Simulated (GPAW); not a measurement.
# GaSb: how losses change with momentum transfer

GaSb (space group F4̄3m, No. 216); a = 6.118 Å. GPAW computed the loss function with PBE in the random-phase approximation, with local fields, on 10 × 10 × 10 k-points and with Lorentzian lines of 0.30 eV full width. Each curve belongs to one momentum that the fast electron hands over, and is widened by a Gaussian of 0.8 eV, much as a spectrometer would do.

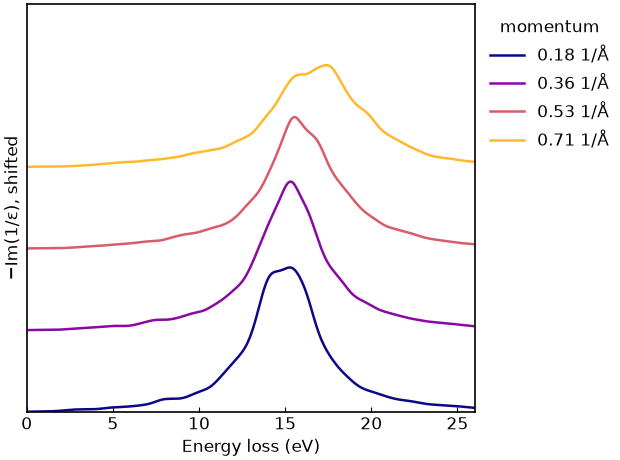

| momentum (1/Å) | highest point (eV) | its height |
| --- | --- | --- |
| 0.18 | 15.2 | 3.20 |
| 0.36 | 15.3 | 3.30 |
| 0.53 | 15.6 | 2.92 |
| 0.71 | 17.4 | 2.26 |

The highest point moves up with momentum, from 15.2 to 17.4 eV. Such a step can come from weight that passes from one maximum to another, rather than from one excitation that shifts. The momentum points along a body diagonal of the cube.

Small ripples in the curves can come from the mesh.

Measured cost of this study's runs, whether or not they are used above (GPAW, PBE, GaSb, 2 atoms, cutoff 500 eV), all on 1 thread of Intel Xeon Platinum 8559C (Emerald Rapids), shared host:

| run | k-mesh | local-field cutoff | wall time |
| --- | --- | --- | --- |
| SCF | 6×6×6 | – | 6 s |
| states at fixed density | 10×10×10 | – | 54 s |
| loss spectrum | 10×10×10 | 50 eV | 55 s |

Each time is that of one step. Some steps read the files of earlier runs, which need not all be listed here.
